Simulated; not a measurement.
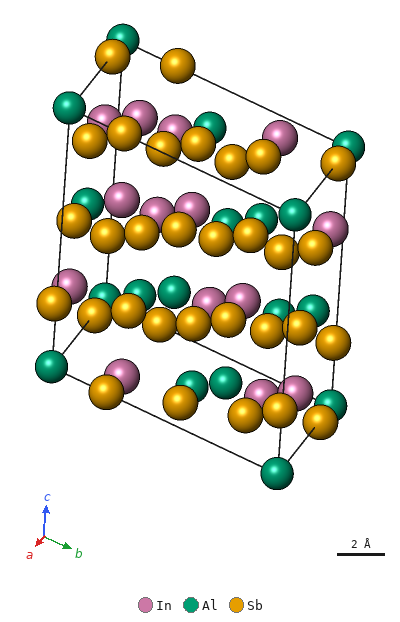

The structure as given in the input (spheres-only view of the cell of the calculation, seen slightly off an axis). An atom can appear more than once, as a periodic image.

Run report: Al7In9Sb16 (charge +1), single-point calculation (part 1 of 2)

Al7In9Sb16 (defect cell, 32 atoms in the cell, total charge +1), computed with DFT, PBE, dispersion d4, plane waves, PAW, spin-polarised.

The structure derives from a Materials Project entry.

### Input file
```yaml
crystal:
  lattice:
    - [0.0, 9.0766373438, 6.4307108723]
    - [9.0766373438, 0.0, -6.4307108723]
    - [-9.0766373438, 0.0, -6.4307108723]
  atoms:
    - { symbol: In, position: [0.0, 0.25, 0.75], spin: 0.2 }
    - { symbol: Al, position: [0.4956524698, 0.9981358767, 0.4981358767] }
    - { symbol: Al, position: [0.0, 0.5018641233, 0.4975165932] }
    - { symbol: Al, position: [0.0, -0.0024834068, 1.0018641233] }
    - { symbol: Al, position: [0.5, 0.75, 0.75] }
    - { symbol: Al, position: [0.5, 0.25, 0.25] }
    - { symbol: Al, position: [0.0, 0.75, 0.25] }
    - { symbol: Al, position: [0.5043475302, 0.5024834068, 1.0024834068] }
    - { symbol: In, position: [0.2516288471, 0.2504521111, 0.497674001] }
    - { symbol: In, position: [0.7483711529, -0.001176736, 0.2460451539] }
    - { symbol: In, position: [0.25277811, 0.502325999, 0.2539548461] }
    - { symbol: In, position: [0.2516288471, -0.002325999, 0.7504521111] }
    - { symbol: In, position: [0.7483711529, 0.7460451539, 0.498823264] }
    - { symbol: In, position: [0.74722189, 0.2495478889, 0.001176736] }
    - { symbol: In, position: [0.25277811, 0.7539548461, 0.002325999] }
    - { symbol: In, position: [0.74722189, 0.501176736, 0.7495478889] }
    - { symbol: Sb, position: [0.2505379267, 0.5097701249, 0.5109758046] }
    - { symbol: Sb, position: [0.7494620733, 0.2592321982, 0.2604378779] }
    - { symbol: Sb, position: [0.2478595857, 0.7573506252, 0.2573506252] }
    - { symbol: Sb, position: [0.2627206369, 0.2592446738, 0.7592446738], spin: 0.2 }
    - { symbol: Sb, position: [0.7372793631, -0.0034759632, 0.4965240368], spin: 0.2 }
    - { symbol: Sb, position: [0.7521404143, 0.5094910395, 0.0094910395] }
    - { symbol: Sb, position: [0.2505379267, 0.0109758046, 0.0097701249] }
    - { symbol: Sb, position: [0.7494620733, 0.7604378779, 0.7592321982] }
    - { symbol: Sb, position: [0.0, 0.9905089605, 0.2426493748] }
    - { symbol: Sb, position: [0.4987943203, 0.7395621221, 0.9890241954] }
    - { symbol: Sb, position: [0.0, 0.2407553262, 1.0034759632], spin: 0.2 }
    - { symbol: Sb, position: [0.0, 0.7426493748, 0.4905089605] }
    - { symbol: Sb, position: [0.4987943203, 0.4890241954, 0.2395621221] }
    - { symbol: Sb, position: [0.5012056797, 0.9902298751, 0.7407678018] }
    - { symbol: Sb, position: [0.0, 0.5034759632, 0.7407553262], spin: 0.2 }
    - { symbol: Sb, position: [0.5012056797, 0.2407678018, 0.4902298751] }
  host:
    lattice:
      - [4.5383186719, 0.0, 0.0]
      - [0.0, 4.5383186719, 0.0]
      - [0.0, 0.0, 6.4307108723]
    atoms:
      - { symbol: Al, position: [0.0, 0.0, 0.0] }
      - { symbol: In, position: [0.5, 0.5, 0.5] }
      - { symbol: Sb, position: [0.0, 0.5, 0.2323865337] }
      - { symbol: Sb, position: [0.5, 0.0, 0.7676134663] }
total_charge: 1
basis:
  ecutwfc: 420
  xc_grid: 2
kpoints:
  mp_grid: { grid: [1, 1, 1], shift: [0.5, 0.5, 0.5] }
hamiltonian:
  xc: pbe
  dispersion: d4
scf:
  occupations: { method: gaussian, width: 0.02 }
output:
  forces: true
  eigenvalues: true
magnetization:
  spin_polarized: true
accuracy: low
```

Launched with:
```bash
dft run input.yaml --threads 4 --pin off --max-ram 10240MiB --backend cpu --events-out ev --progress --plain --runs-dir out
```

### Output
```
Engine: dft, x86_64-unknown-linux-gnu
Pseudopotentials: kind: paw
Pseudopotential: In, paw, valence charge 13, recommended cutoff 420 eV (normal), In.paw
Pseudopotential: Al, paw, valence charge 3, recommended cutoff 420 eV (normal), Al.paw
Pseudopotential: Sb, paw, valence charge 15, recommended cutoff 420 eV (normal), Sb.paw
Functional definition: PBE
  parameter kappa = 0.804
  parameter beta = 0.06672455060314922
  exchange = pbe_x(kappa = kappa, mu = beta*pi^2/3)
  correlation = pbe_c(beta = beta)
Crystal: 32 atoms, lattice volume = 1059.593 Å³
Basis set: ecut = 420 eV, 20833 PW (Γ), exchange–correlation on 150×150×150 points (8 copies of the dense FFT grid, shifted against one another)
Bands: 227, of which v1, the nominal top of the filled ones, is band 189 counted from 1 (188 counted from 0)
Symmetry: 8 space group operations
Space group: I-42m (ITA 121), of the structure as read, at distance tolerance 1.0e-4 Å
Magnetic group: BNS 121.327 (UNI 987), of the structure as read, at distance tolerance 1.0e-4 Å
k-points: 1
Non-local potential: In, projectors of the file, l = 0: 2, l = 1: 2, l = 2: 2, l = 3: 2
Non-local potential: Al, projectors of the file, l = 0: 2, l = 1: 2, l = 2: 1
Non-local potential: Sb, projectors of the file, l = 0: 2, l = 1: 2, l = 2: 2, l = 3: 2
PAW form: soft (Blöchl's): semilocal exchange-correlation on the pseudo side does not see the compensation charge
PAW one-centre angular grid: In, 590 points (default); XC on 64 Gauss nodes
PAW one-centre angular grid: Al, 110 points (default); XC on 64 Gauss nodes
PAW one-centre angular grid: Sb, 590 points (default); XC on 64 Gauss nodes
Initial density: superposition of atomic densities (chi_scale 0.1, normalization cell)
Starting moments: Σ|m| = 1 μB on 5 of 32 sites
Initial wavefunctions: pseudopotential atomic-orbital guess
Functional: x = pbe(κ = 0.804, μ = 0.2195149727645171), c = pbe(β = 0.06672455060314922)
iter 1 solved again at ethr=2.43e-3 eV; its pass at ethr=3.10e-3 eV (dr2=9.15e0 eV) is discarded
SCF iter   1: F=—  HF=-157916.208434 eV  |F-HF|=—  |Δ(HF+E_count)|=         —  Δρ=1.37e-2 (↑1.30e-2 ↓1.37e-2)  dr2=9.12e0  dr2_m=1.44e-1  M=0.400 μB ∫|m|=0.418 μB  β_m=0.30  ethr=2.43e-3  ⟨swp⟩=2.0  Hψ=2426  notcnv=0
preconditioner: auto → Kerker (q_TF=auto, 2.297 Å⁻¹)  [metal: Δε(μ)=0.012 eV  Ē_g=11.327 eV  σ=0.020 eV  W_gap=0.31  n_scr=224 (ndim 8)  ℏωp=16.8 eV  f_vac=0.001  D(μ)=67.05/eV (n_scr^D=674)]
spin=Collinear: Kerker preconditioning applied to the charge; magnetization (m = ρ↑ − ρ↓) channel mixes plain (no charge-response kernel on spin).
SCF iter   2: F=—  HF=-157915.553982 eV  |F-HF|=—  |Δ(HF+E_count)|=   6.54e-1  Δρ=1.07e-2 (↑1.03e-2 ↓1.07e-2)  dr2=5.89e0  dr2_m=7.14e-2  M=0.525 μB ∫|m|=0.544 μB  β_m=0.30  ethr=2.42e-3  ⟨swp⟩=1.0  Hψ=454  notcnv=0
SCF iter   3: F=—  HF=-157914.401493 eV  |F-HF|=—  |Δ(HF+E_count)|=    1.15e0  Δρ=2.96e-3 (↑2.96e-3 ↓2.78e-3)  dr2=3.72e-1  dr2_m=3.58e-2  M=0.656 μB ∫|m|=0.678 μB  β_m=0.30  ethr=1.56e-3  ⟨swp⟩=3.0  Hψ=698  notcnv=0
SCF iter   4: F=—  HF=-157914.396773 eV  |F-HF|=—  |Δ(HF+E_count)|=   4.72e-3  Δρ=2.17e-3 (↑2.17e-3 ↓2.01e-3)  dr2=2.19e-1  dr2_m=1.83e-2  M=0.806 μB ∫|m|=0.833 μB  β_m=0.30  ethr=9.87e-5  ⟨swp⟩=2.0  Hψ=532  notcnv=0  defer=67
SCF iter   5: F=—  HF=-157914.488879 eV  |F-HF|=—  |Δ(HF+E_count)|=   9.21e-2  Δρ=1.52e-3 (↑1.52e-3 ↓1.51e-3)  dr2=5.18e-2  dr2_m=9.62e-3  M=0.920 μB ∫|m|=0.956 μB  β_m=0.30  ethr=5.81e-5  ⟨swp⟩=2.0  Hψ=612  notcnv=0  defer=68
SCF iter   6: F=—  HF=-157914.510585 eV  |F-HF|=—  |Δ(HF+E_count)|=   2.17e-2  Δρ=8.45e-4 (↑8.43e-4 ↓8.45e-4)  dr2=7.24e-3  dr2_m=5.09e-3  M=0.976 μB ∫|m|=1.022 μB  β_m=0.30  ethr=1.37e-5  ⟨swp⟩=2.0  Hψ=612  notcnv=0  defer=68
SCF iter   7: F=—  HF=-157914.516047 eV  |F-HF|=—  |Δ(HF+E_count)|=   5.46e-3  Δρ=6.16e-4 (↑6.03e-4 ↓6.16e-4)  dr2=2.37e-3  dr2_m=2.66e-3  M=0.993 μB ∫|m|=1.051 μB  β_m=0.30  ethr=1.92e-6  ⟨swp⟩=2.0  Hψ=605  notcnv=0  defer=68
Mixer restart at iter 7: flushing history
spin-set hold released at iteration 7 (site moments contracting): the magnetisation degrees of freedom join the quasi-Newton model from the next iteration; the mixer history was flushed
SCF iter   8: F=—  HF=-157914.518940 eV  |F-HF|=—  |Δ(HF+E_count)|=   2.89e-3  Δρ=4.53e-4 (↑4.44e-4 ↓4.53e-4)  dr2=1.55e-3  dr2_m=1.38e-3  M=0.998 μB ∫|m|=1.065 μB  β_m=0.65  ethr=6.29e-7  ⟨swp⟩=2.0  Hψ=406  notcnv=0  defer=68
preconditioner: auto → Resta (q_TF=auto, 2.297 Å⁻¹)  ε∞=3.1  [insulator: Δε(μ)=0.024 eV  Ē_g=11.474 eV  σ=0.020 eV  W_gap=0.61  n_scr=224 (ndim 8)  ℏωp=16.8 eV  f_vac=0.069  D(μ)=39.09/eV (n_scr^D=320)  ε∞_Penn≈3.1]
spin=Collinear: Resta preconditioning applied to the charge; magnetization (m = ρ↑ − ρ↓) channel mixes plain (no charge-response kernel on spin).
SCF iter   9: F=—  HF=-157914.523525 eV  |F-HF|=—  |Δ(HF+E_count)|=   4.58e-3  Δρ=4.38e-5 (↑4.24e-5 ↓4.38e-5)  dr2=9.31e-5  dr2_m=4.67e-6  M=1.000 μB ∫|m|=1.101 μB  β_m=0.81  ethr=4.10e-7  ⟨swp⟩=2.0  Hψ=522  notcnv=0  defer=68
SCF iter  10: F=—  HF=-157914.524181 eV  |F-HF|=—  |Δ(HF+E_count)|=   6.56e-4  Δρ=1.69e-5 (↑1.67e-5 ↓1.69e-5)  dr2=2.10e-5  dr2_m=3.89e-7  M=1.000 μB ∫|m|=1.105 μB  β_m=0.90  ethr=2.47e-8  ⟨swp⟩=2.0  Hψ=514  notcnv=0  defer=68
SCF iter  11: F=—  HF=-157914.524238 eV  |F-HF|=—  |Δ(HF+E_count)|=   5.78e-5  Δρ=4.26e-6 (↑4.26e-6 ↓3.87e-6)  dr2=2.37e-6  dr2_m=1.77e-8  M=1.000 μB ∫|m|=1.107 μB  β_m=0.92  ethr=5.57e-9  ⟨swp⟩=2.0  Hψ=604  notcnv=0  defer=68
SCF iter  12: F=—  HF=-157914.524240 eV  |F-HF|=—  |Δ(HF+E_count)|=   1.79e-6  Δρ=1.84e-6 (↑1.84e-6 ↓1.80e-6)  dr2=3.70e-7  dr2_m=4.87e-9  M=1.000 μB ∫|m|=1.107 μB  β_m=0.92  ethr=6.30e-10  ⟨swp⟩=2.0  Hψ=514  notcnv=0  defer=68
SCF iter  13: F=—  HF=-157914.524240 eV  |F-HF|=—  |Δ(HF+E_count)|=   9.98e-8  Δρ=6.95e-7 (↑6.37e-7 ↓6.95e-7)  dr2=3.57e-8  dr2_m=8.23e-10  M=1.000 μB ∫|m|=1.107 μB  β_m=0.90  ethr=2.65e-11  ⟨swp⟩=11.0  Hψ=1937  notcnv=0
SCF iter  14: F=-157914.524240 eV  HF=-157914.524240 eV  |F-HF|=5.53e-10  |Δ(HF+E_count)|=   1.02e-8  Δρ=1.90e-7 (↑1.67e-7 ↓1.90e-7)  dr2=2.05e-9  dr2_m=7.52e-11  M=1.000 μB ∫|m|=1.107 μB  ethr=9.46e-12  ⟨swp⟩=3.0  Hψ=1056  notcnv=0
SCF 1 converged in 14 iterations: F = -157914.524240 eV  dr2 = 2.05e-9
  greatest PAW one-centre occupation: 0.995 electrons in one spin orbital (limit 2), on the Sb atom at site 20 (counted from 0), in its partial waves of l = 2
```

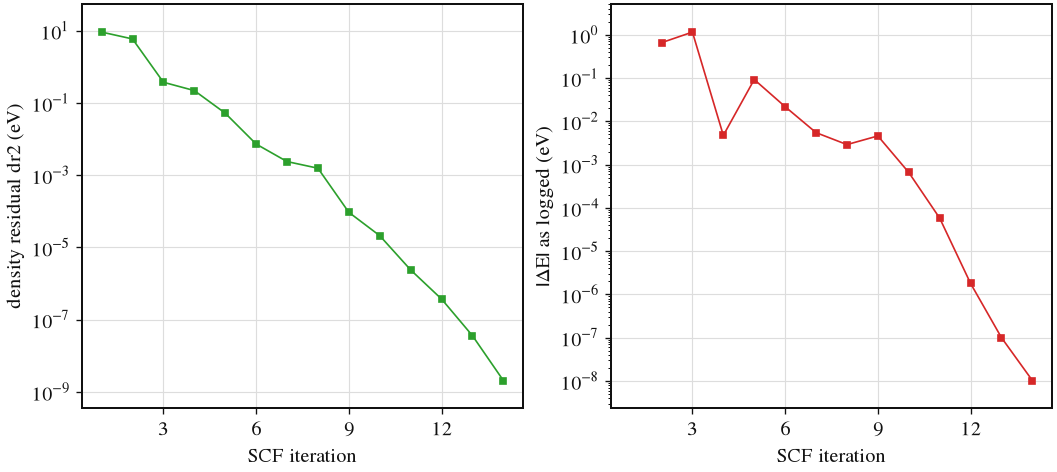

Convergence of the self-consistent field: density residual dr2 and size of the energy change against the SCF iteration. The residual falls at every step.

```
SCF converged after 14 iterations
Magnetization: 1.0000 μB (189.0000 up, 188.0000 down)
Absolute magnetization: 1.1124 μB (∫|ρ↑−ρ↓|, with the PAW one-centre terms)
Spin contamination: 0.0006 ħ² per cell (⟨S²⟩ above its minimum at these occupations)
Per-site moments (μB) at R_I (Å): [(-0.0018602736173302103, 1.177840017861904), (-0.0019740055533264867, 1.1136887949125593), (-0.0019740055533265556, 1.1136887949125596), (-0.0019740055533265816, 1.1136887949125591), (-0.002368098751232942, 1.1153333995120236), (-0.002368098751232644, 1.1153333995120238), (-0.002399945727516871, 1.115232032546831), (-0.0019740055533263934, 1.1136887949125591), (0.01374833316673692, 1.170670472577199), (0.01374833316673696, 1.1706704725771997), (0.01374833316673693, 1.1706704725771995), (0.013748333166737011, 1.170670472577199), (0.013748333166736888, 1.1706704725771997), (0.013748333166737021, 1.1706704725771993), (0.013748333166736954, 1.1706704725771997), (0.013748333166736954, 1.1706704725771993), (0.02139481231224337, 1.1153333995120238), (0.021394812312243223, 1.1153333995120243), (0.021046232247936527, 1.115232032546831), (0.0214957367804596, 1.1136887949125591), (0.021495736780459813, 1.1136887949125593), (0.021046232247936815, 1.1152320325468312), (0.02139481231224336, 1.1153333995120238), (0.021394812312242974, 1.1153333995120238), (0.021046232247936836, 1.1152320325468321), (0.02139481231224314, 1.1153333995120236), (0.021495736780459865, 1.1136887949125591), (0.021046232247936697, 1.115232032546831), (0.02139481231224332, 1.1153333995120238), (0.021394812312243383, 1.1153333995120245), (0.02149573678045979, 1.1136887949125596), (0.021394812312243387, 1.1153333995120238)]
Free energy (F): -157914.524240 eV
Harris-Foulkes:  -157914.524240 eV  (|F-HF|=5.53e-10)
Internal energy: -157914.516945 eV  (E = F + TS)
E sigma→0 (E₀):  -157914.520593 eV
Entropy (-TS):   -0.007295 eV (-0.228 meV/atom)
Fermi energy:    5.813187 eV
```

Time and hardware: the run behind this (32 atoms in its input) took 10 s of wall time on 4 threads of Intel Xeon Platinum 8488C (Sapphire Rapids), with a peak memory of 2.5 GiB. The machine was shared, so the time is rough. The program was a development build.
